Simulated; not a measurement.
# Mo₂C: phonon widths from electron–phonon coupling

Mo₂C, orthorhombic, space group Pbcn (No. 60), a = 4.714 Å, b = 5.998 Å and c = 5.175 Å. Computed with PBEsol: phonons by linear response on 3 × 2 × 3 wavevectors and couplings interpolated to a 12 × 8 × 12 mesh, at the computed lattice constants. The area of each dot shows the half width of that phonon.

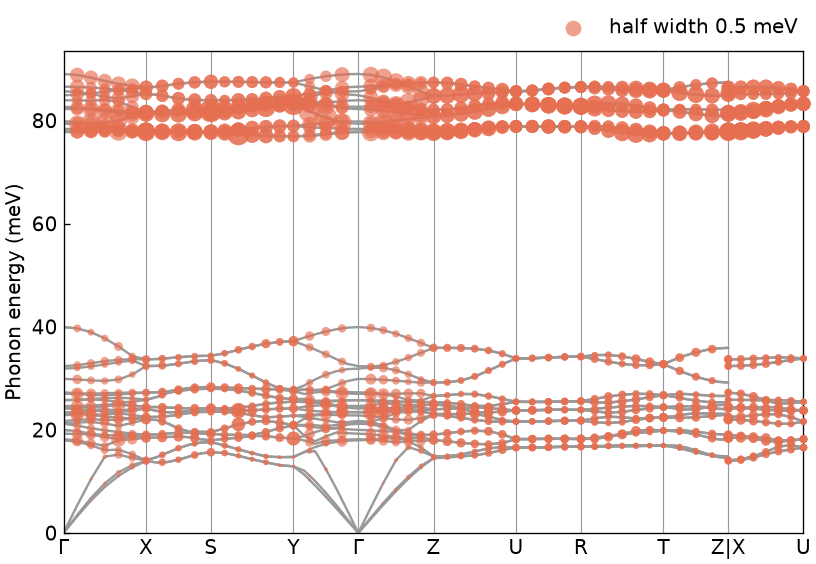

Phonons decay into electron–hole pairs, which gives them a width. The largest half width on these lines is 1.1 meV, for a phonon of 80.5 meV between Γ and Y, about 50 % of the way from Γ. Dots stand at the 52 wavevectors for which widths are at hand; bare stretches of the lines say nothing on damping. Summed over the whole zone the coupling constant is λ = 0.62. Halving the mesh of the coupling within this run changes λ by 7 %, so it is settled no better than that.

Measured cost: 9.6 min on 1 × NVIDIA GB200 (shared by up to 2 runs) with 16 threads of Arm Neoverse V2, shared host (DFPT phonons and electron-phonon coupling, PBEsol, Mo2C, 12 atoms, k-mesh 9×6×6, cutoff 420 eV, q-mesh 3×2×3, dense mesh 12×8×12).
